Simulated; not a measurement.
# LiPb with a Pb vacancy: spectral function in the small cell's zone, part 2 of 2

How much of the parent's band structure survives the defect in LiPb with a Pb vacancy? Spin–orbit coupling is left out of the bands throughout.

DFT, PBEsol, plane-wave PAW, default files, scalar-relativistic.

So far. Step 2 (The host crystal): The run ends at a pressure of -1.12 GPa.

## Step 4: Unfolding onto the small cell

The supercell folds the bands of 8 small cells together. Projecting each state on the small cell's wave vectors undoes that and gives the initial-state part of what angle-resolved photoemission maps, without matrix elements.

Contents of input.yaml:

```yaml
crystal:
  lattice:
    - [4.987, 2.8792457924, 4.1253333334]
    - [-2.4935, -7.198114481, 2.0626666667]
    - [4.987, -5.7584915848, -2.0626666667]
  atoms:
    - { symbol: Pb, position: [0.125, 0.25, 0.5] }
    - { symbol: Pb, position: [0.3708361326, 0.7400857263, 0.493546016] }
    - { symbol: Pb, position: [0.0013274149, 0.0037487527, 0.0027345813] }
    - { symbol: Pb, position: [0.2486725851, 0.4962512473, -0.0027345813] }
    - { symbol: Pb, position: [0.8791638674, 0.7599142737, 0.506453984] }
    - { symbol: Pb, position: [0.490432105, -0.0195605491, 0.0311865141] }
    - { symbol: Pb, position: [0.759567895, 0.5195605491, -0.0311865141] }
    - { symbol: Li, position: [0.5677208512, 0.5953072368, 0.2672520871] }
    - { symbol: Li, position: [0.8054020496, 0.1377756876, 0.2663979413] }
    - { symbol: Li, position: [0.4445979504, 0.3622243124, 0.7336020587] }
    - { symbol: Li, position: [0.6822791488, 0.9046927632, 0.7327479129] }
    - { symbol: Li, position: [0.0307500616, 0.5985514539, 0.2653370354] }
    - { symbol: Li, position: [0.3306846797, 0.1357709905, 0.2672705904] }
    - { symbol: Li, position: [0.9193153203, 0.3642290095, 0.7327294096] }
    - { symbol: Li, position: [0.2192499384, 0.9014485461, 0.7346629646] }
kpoints:
  mp_grid: { grid: [6, 6, 4] }
scf:
  occupations: { method: fermi_dirac, width: 0.05 }
  n_extra_bands: 18
hamiltonian:
  xc: pbesol
  pseudopotentials: { kind: paw }
output:
  forces: true
  stress: true
  dos:
    projected: true
    de: 0.05
    e_range: [-30, 12]
    method: { smearing: { sigma: 0.1, scheme: gaussian } }
  eigenstates:
    kpoints:
      - [0.0, 0.0, 0.0]
      - [0.07142857, 0.03571429, -0.03571429]
      - [0.14285714, 0.07142857, -0.07142857]
      - [0.21428571, 0.10714286, -0.10714286]
      - [0.28571429, 0.14285714, -0.14285714]
      - [0.35714286, 0.17857143, -0.17857143]
      # [... 43 more points ...]
      - [0.008584, 0.487124, 0.495708]
      - [0.004292, 0.493562, 0.497854]
    e_range: [-9.0, 4.0]
    unfold: { supercell_matrix: [[2, 0, 0], [-1, 0, 2], [0, -2, 1]] }
```

On the command line:

```
$ dft run input.yaml --threads 4 --pin off --max-ram 12288MiB --backend cpu --events-out ev --progress --plain --runs-dir out
```

Numbers of over 12 decimals in the logs are rounded to 6 here.

The program printed:

```text
[...]
Crystal: 15 atoms, lattice volume = 355.409 Å³
Basis set: ecut = 420 eV, 6953 PW (Γ), exchange–correlation on 96×108×108 points (8 copies of the dense FFT grid, shifted against one another)
Bands: 79, of which v1, the nominal top of the filled ones, is band 61 counted from 1 (60 counted from 0)
Symmetry: 2 space group operations
[...]
k-points: 76 of 144
[...]
SCF iter   1: F=—  HF=-83912.618135 eV  |F-HF|=—  |Δ(HF+E_count)|=         —  Δρ=2.12e-3  dr2=3.78e-2  ethr=1.77e-3  ⟨swp⟩=8.0  Hψ=30164  notcnv=0  defer=315
[...]
SCF iter   8: F=-83912.606827 eV  HF=-83912.606827 eV  |F-HF|=7.68e-9  |Δ(HF+E_count)|=   8.60e-8  Δρ=2.57e-6  dr2=2.91e-8  ethr=8.20e-11  ⟨swp⟩=13.9  Hψ=31857  notcnv=0
SCF 1 converged in 8 iterations: F = -83912.606827 eV  dr2 = 2.91e-8
[...]
SCF converged after 8 iterations
Free energy (F): -83912.606827 eV
[...]
Internal energy: -83912.578258 eV  (E = F + TS)
E sigma→0 (E₀):  -83912.592543 eV
Entropy (-TS):   -0.028569 eV (-1.905 meV/atom)
Fermi energy:    6.856762 eV
[...]
--- Forces (eV/Å), atoms counted from 1 ---
  atom   1  Pb     0.00000000     0.00000000     0.00000000
  atom   2  Pb     0.00884396    -0.01538360     0.00411670
  atom   3  Pb     0.00368430     0.00534058    -0.00361733
  atom   4  Pb    -0.00368430    -0.00534058     0.00361733
  atom   5  Pb    -0.00884396     0.01538360    -0.00411670
  atom   6  Pb    -0.02443674     0.01908774     0.01793274
  atom   7  Pb     0.02443674    -0.01908774    -0.01793274
  atom   8  Li    -0.00996241    -0.00399326     0.01083011
  atom   9  Li    -0.02026181     0.00600286    -0.00023053
  atom  10  Li     0.02026181    -0.00600286     0.00023053
  atom  11  Li     0.00996241     0.00399326    -0.01083011
  atom  12  Li    -0.00797520    -0.00335783     0.01361852
  atom  13  Li    -0.00326036     0.01683790     0.01200718
  atom  14  Li     0.00326036    -0.01683790    -0.01200718
  atom  15  Li     0.00797520     0.00335783    -0.01361852
  max |Σ_I F_I| component: 8.67e-19 eV/Å
--- Stress (GPa, compression-positive) ---
       -1.928313       0.144444       0.226328
        0.144444      -1.742234      -0.137677
        0.226328      -0.137677      -2.210446
  P = ⅓ Tr σ = -1.9603 GPa (-19.603 kbar)
--- Band table (eV; the first three rows and the last of 76) ---
  k-point 0: bands = [... 57 lower, 5.7540, 6.1752, 6.3845, 7.1409, 7.7328, 7.9748, 8.2440, 9.0086, ... 14 higher]
  k-point 1: bands = [... 57 lower, 5.6089, 5.8483, 6.0539, 7.5100, 7.6605, 7.9879, 8.4163, 8.8464, ... 14 higher]
  k-point 2: bands = [... 57 lower, 5.5822, 5.7110, 5.7766, 6.6634, 7.4241, 7.7522, 8.0989, 9.0978, ... 14 higher]
  k-point 75: bands = [... 57 lower, 6.0044, 6.3182, 6.3306, 6.4868, 6.6707, 6.7858, 7.3972, 7.9645, ... 14 higher]
```

It took 19 s on 4 threads of AMD EPYC 9R45 (Zen 5), shared host; peak memory 2 GiB; 72 s of CPU time.

This step gave:

```yaml
pressure: -1.960 GPa
zero_of_energy: Fermi level
share_of_occupied_states_in_no_projected_shell: 0.0064 of the occupied states in the window
dos_at_the_fermi_level: 3.188 states/eV/cell
```

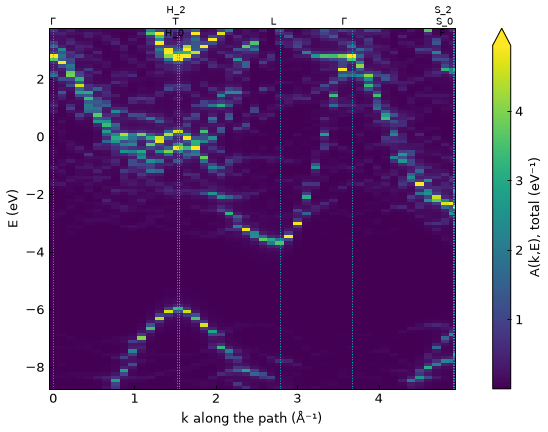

A(k,E), total over k along the path and E. Zero: Fermi level.

Peaks of A(k,E) at the labelled points: for each region the eleven nearest the zero at most, each over 6 % of that point's highest, less those above the energy where the solved bands run out; weight and spread sum the levels within three half widths or 0.3 eV, so near peaks share levels. Peaks of the spectral function, the first 40 of 74 rows:

| point | weight on | E (eV) | A (1/eV) | weight near the peak | rms spread of levels (eV) |
| --- | --- | --- | --- | --- | --- |
| Γ | total | -1.6 | 0.353 | 0.055 | 0 |
| Γ | total | -1.1 | 0.365 | 0.056 | 0 |
| Γ | total | 0.88 | 0.344 | 0.161 | 0.11 |
| Γ | total | 1.12 | 0.758 | 0.19 | 0.159 |
| Γ | total | 2.16 | 2.98 | 0.47 | 0 |
| Γ | total | 2.72 | 4.695 | 1.246 | 0.042 |
| Γ | total | 2.78 | 5.478 | 1.246 | 0.042 |
| Γ | total | 3.18 | 2.537 | 0.392 | 0 |
| Γ | total | 3.66 | 1.13 | 0.168 | 0 |
| T | total | -6 | 4.624 | 0.726 | 0 |
| T | total | -0.84 | 1.258 | 0.186 | 0 |
| T | total | -0.36 | 7.946 | 1.304 | 0.02 |
| T | total | 0.16 | 5.435 | 0.857 | 0.002 |
| T | total | 1.72 | 1.398 | 0.21 | 0 |
| T | total | 2.3 | 0.642 | 0.065 | 0 |
| T | total | 2.76 | 9.969 | 2.807 | 0.075 |
| T | total | 3.04 | 1.387 | 2.033 | 0.102 |
| T | total | 3.16 | 1.073 | 0.214 | 0.061 |
| H_2 | total | -6 | 4.599 | 0.726 | 0 |
| H_2 | total | -0.84 | 1.28 | 0.187 | 0 |
| H_2 | total | -0.36 | 7.056 | 1.292 | 0.04 |
| H_2 | total | 0.16 | 5.289 | 0.872 | 0.014 |
| H_2 | total | 1.72 | 1.38 | 0.21 | 0 |
| H_2 | total | 2.3 | 0.633 | 0.064 | 0 |
| H_2 | total | 2.76 | 9.933 | 2.803 | 0.068 |
| H_2 | total | 3.22 | 0.896 | 0.223 | 0.128 |
| H_0 | total | -6 | 4.603 | 0.726 | 0 |
| H_0 | total | -0.88 | 1.055 | 0.152 | 0 |
| H_0 | total | -0.5 | 2.376 | 1.313 | 0.076 |
| H_0 | total | -0.36 | 4.996 | 1.313 | 0.076 |
| H_0 | total | 0.14 | 5.484 | 0.887 | 0.009 |
| H_0 | total | 1.72 | 1.348 | 0.204 | 0 |
| H_0 | total | 2.3 | 0.639 | 0.065 | 0 |
| H_0 | total | 2.78 | 9.858 | 2.805 | 0.071 |
| H_0 | total | 3.22 | 0.932 | 0.236 | 0.109 |
| L | total | -7.78 | 0.633 | 0.102 | 0 |
| L | total | -3.66 | 5.682 | 0.899 | 0 |
| L | total | -0.78 | 0.385 | 0.063 | 0.05 |
| L | total | 1.04 | 0.367 | 0.056 | 0 |
| L | total | 1.38 | 0.57 | 0.088 | 0 |

The DOS has structure finer than the step of the table below, so its rows give means over 2.5 eV, whole bins alone (the curve runs from -18.6 to 4.42 eV). Peaks (eV: height): total -16.57: 218; Pb 6p -2.48: 6.68, -1.77: 7.60, -0.97: 6.17, 1.52: 5.05; Pb 6s -8.28: 6.07, -7.78: 4.16; Li 2s -9.68: 1.04, -2.48: 0.825, 3.33: 2.45, 4.33: 1.94; Li 2p* 3.83: 3.83, 4.33: 4.91.

* holds the states left over by the projection beside any projected weight of its own. Table of DOS by E, zero at the Fermi level; means over each step; values in states/eV/cell:

```csv
E (eV),total,Pb 6p,Pb 6s,Li 2s,Li 2p*,Pb 5d
-15.0,0.150,1.5e-4,4.4e-5,3.1e-5,0,0.150
-12.5,0,0,0,0,0,0
-10.0,1.92,0.162,1.35,0.406,0.00524,0.00342
-7.5,3.63,0.416,3.06,0.133,0.0128,0.00857
-5.0,0.0491,0.00430,0.0433,0.00137,1.5e-4,0
-2.5,5.63,4.73,0.229,0.544,0.120,0.0108
0.0,5.63,4.52,0.455,0.327,0.307,0.0128
2.5,6.74,3.45,0.261,1.27,1.75,0.0113
```

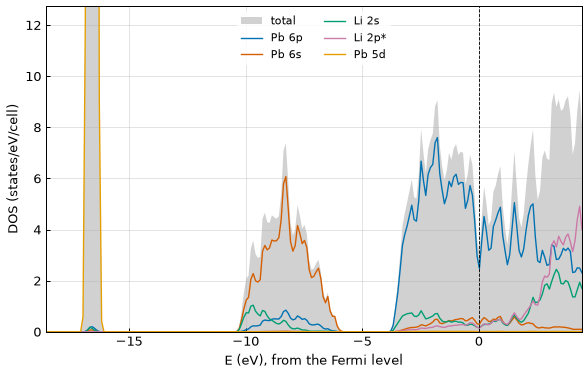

DOS, plotted against E. The peaks of deep states run off the scale.

Simulated valence spectra by photon energy, shown to 13 eV, since a deeper line would dwarf them at some energies; the 100 % can be that line's tail at the edge; this run's widths, added to any smearing of the DOS itself: Gaussian 0.45 eV, Lorentzian 0.2 eV. The intensity by binding energy, zero at the Fermi level; values in % of the maximum within 13 eV:

| binding energy (eV) | 21.2 eV | 100 eV | 1486.7 eV | 5950 eV |
| --- | --- | --- | --- | --- |
| 0 | 34.1 | 35.9 | 28.3 | 27.6 |
| 2 | 98.8 | 98.9 | 74.5 | 73.1 |
| 4 | 5.40 | 12.1 | 5.88 | 4.92 |
| 6 | 2.41 | 15.9 | 10.9 | 9.84 |
| 8 | 22.7 | 86.3 | 88.9 | 88.9 |
| 10 | 9.52 | 57.4 | 31.2 | 28.2 |
| 12 | - | 49.4 | 13.9 | 6.81 |

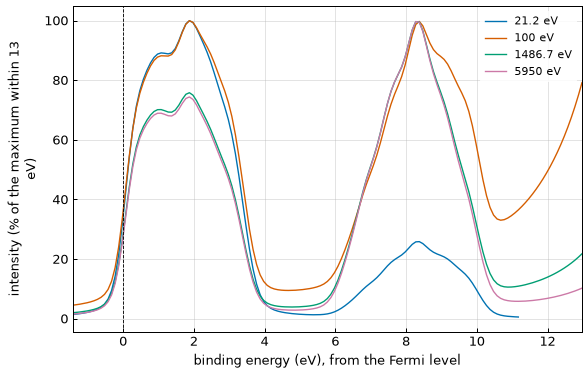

Intensity, plotted against binding energy.

Maxima picked by a test of local sharpness, so broad peaks and shoulders can be missing; peaks within 0.45 eV of a curve's cut are left out. Valence peaks, by row:

```
photon energy (eV)  binding energy (eV)  height (% of the maximum within 13 eV)  main shell  its share (%)
              21.2                 8.35                                   25.91       Pb 6s          54.01
              21.2                  1.9                                     100       Pb 6p          94.33
               100                 16.6                                   40953       Pb 5d          99.99
               100                 8.35                                   99.78       Pb 6s          62.11
               100                  1.9                                     100       Pb 6p          66.84
              1487                 16.6                                   11088       Pb 5d          99.98
              1487                  8.3                                     100       Pb 6s          87.42
              1487                 1.85                                   75.82       Pb 6p          85.44
              1487                 1.05                                   70.18       Pb 6p          82.84
              5950                 16.6                                    5086       Pb 5d          99.97
              5950                  8.3                                     100       Pb 6s          90.72
              5950                 1.85                                    74.4       Pb 6p          87.41
              5950                 1.05                                   68.96       Pb 6p          84.62
```

The broadened DOS, unweighted empty DOS by E, zero at the Fermi level; read off at these points:

| E (eV) | broadened DOS, unweighted empty DOS (states/eV/cell) |
| --- | --- |
| -0.93 | 2.7e-5 |
| -0.62 | 0.00629 |
| -0.33 | 0.250 |
| -0.12 | 1.17 |
| -0.03 | 1.98 |
| 0.17 | 3.70 |
| 0.47 | 4.90 |
| 0.78 | 5.45 |
| 0.97 | 5.20 |
| 1.27 | 4.82 |
| 1.57 | 5.28 |
| 1.88 | 5.28 |
| 2.08 | 5.95 |
| 2.38 | 6.46 |
| 2.67 | 6.42 |
| 2.98 | 7.44 |
| 3.17 | 8.30 |
| 3.48 | 8.84 |
| 3.77 | 8.63 |

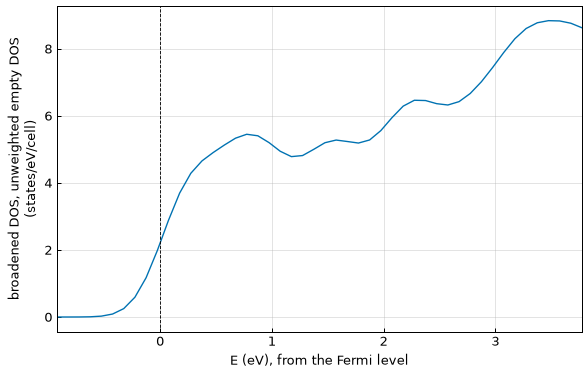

Broadened DOS, unweighted empty DOS against E.

Recipe: projected DOS times atomic cross section and asymmetry factor (linear light, 0° from the polarisation), occupied states only, Fermi edge at 77 K, a Lorentzian width of 0.2 eV growing by 0 eV per eV of binding energy, and a resolution of 0.45 eV. Curves are cut 10 eV under the photon energy, above any shell that the free atom's threshold puts out of reach, or at the lower edge of the window: 11.2 eV at 21.2 eV, 18.6 eV at 100 eV, 18.6 eV at 1486.7 eV and 18.6 eV at 5950 eV. A star in tables and legends marks shells that hold the states left over by the projection (0.6 % of the filled ones), a stand-in for orbitals that the files don't project on. Matrix elements of the solid and inelastic losses aren't modelled, nor non-dipole terms, which matter above 3 keV.

How the area divides among the shells (%):

| shell | 21.2 eV | 100 eV | 1486.7 eV | 5950 eV |
| --- | --- | --- | --- | --- |
| Pb 6s | 10.9 | 0.5 | 2.7 | 5.8 |
| Pb 6p | 82.5 | 0.7 | 2.3 | 4.7 |
| Pb 5d | 0.0 | 98.5 | 94.9 | 89.4 |
| Li 2s | 6.4 | 0.3 | 0.0 | 0.0 |

States with weight above 0.08 nearest the zero at Γ of the zone, within the window kept, -9.0 to 3.8 eV (levels that the program groups as degenerate share a row):

| E (eV) | weight, total |
| --- | --- |
| 1.12 | 0.11 |
| 2.15 | 0.47 |
| 2.70 | 0.45 |
| 2.72 | 0.10 |
| 2.78 | 0.70 |
| 3.17 | 0.39 |
| 3.66 | 0.17 |

States with weight above 0.08 nearest the zero at T of the zone, within the window kept, -9.0 to 3.8 eV (levels that the program groups as degenerate share a row):

```csv
E (eV),"weight, total"
-1.91,0.08
-0.85,0.19
-0.37,0.57
-0.36,0.70
0.15,0.85
1.72,0.21
2.69,0.88
2.76,0.91
2.83,0.91
3.04,0.11
```

States with weight above 0.08 nearest the zero at H2 of the zone, within the window kept, -9.0 to 3.8 eV (levels that the program groups as degenerate share a row):

```csv
E (eV),"weight, total"
-1.91,0.08
-0.85,0.19
-0.50,0.10
-0.38,0.56
-0.35,0.63
0.12,0.13
0.16,0.74
1.71,0.21
2.70,0.88
2.76,0.90
```

States with weight above 0.08 nearest the zero at H0 of the zone, within the window kept, -9.0 to 3.8 eV (levels that the program groups as degenerate share a row):

```csv
E (eV),"weight, total"
-1.91,0.08
-0.87,0.15
-0.52,0.28
-0.37,0.56
-0.31,0.47
0.13,0.19
0.15,0.70
1.72,0.20
2.70,0.88
2.77,0.91
```

The largest force component on a free atom is 0.024 eV/Å, so the atoms are at rest for these settings too. At the Fermi level the DOS is 3.19 states/eV a cell, and on the broadened curves Pb 6p holds 81 % of the total there.

## Step 5: Outcome

```json
{
 "least gap of the main run, on its meshes and path": "under 0.05 eV or none",
 "weight of the stored levels near the edges (6 eV each way at most) held by levels of under half a state": "52 %, in 15.1 levels a point",
 "strongest listed peak within 13 eV of the zero, at 1486.7 eV": "8.3 eV binding, mostly Pb 6s",
 "strongest listed peak within 13 eV of the zero, at 21.2 eV": "1.9 eV binding, mostly Pb 6p"
}
```

In words: In LiPb with a Pb vacancy, 17 % of the unfolded weight of the stored levels near the edges (6 eV each way at most) lies in levels of weight 0.8 or more, which follow one band of the small cell, and 52 % in levels under 0.5; close or degenerate levels can share a band's weight without a visible splitting, and the cell has no clear gap on its mesh. At 21.2 eV the valence spectrum has its highest listed peaks within 10.8 eV at 1.9 eV (Pb 6p) and 8.3 eV (Pb 6s). At 1486.7 eV the valence spectrum has its highest listed peaks within 13 eV at 1.1 eV (Pb 6p), 1.9 eV (Pb 6p) and 8.3 eV (Pb 6s), and the deeper Pb 5d line at 16.6 eV is higher still (without the spin–orbit splitting that a measurement shows). The shell named is the one with most of the intensity, cross sections included, not always the one with most states there. Semilocal functionals put filled localised shells such as Pb 5d too near the top of the filled states. Spin–orbit coupling is left out, which matters for the heavy atoms here. Point labels of the unfolded spectra are those of the small cell's ideal zone; band tables of other cells use their own zones, and a strained cell shifts the points a little. One cell of 15 atoms and one direction of each star were sampled; over many such cells the split levels would merge into broadened bands.

[Logs are printed without paths, hosts, clocks, repeated set-up lines and the standing remarks that a program may print on its own settings, such as how far it seeks lower states.]

[Hosts, paths, dates, database ids (printed as entryN), source tags and the programs' standing remarks are cut or masked in the printed files.]

[Maps of the electrostatic potential energy from the program leave out the sawtooth potential of an applied field or a dipole correction, so their vacuum need not be flat; work functions include it.]
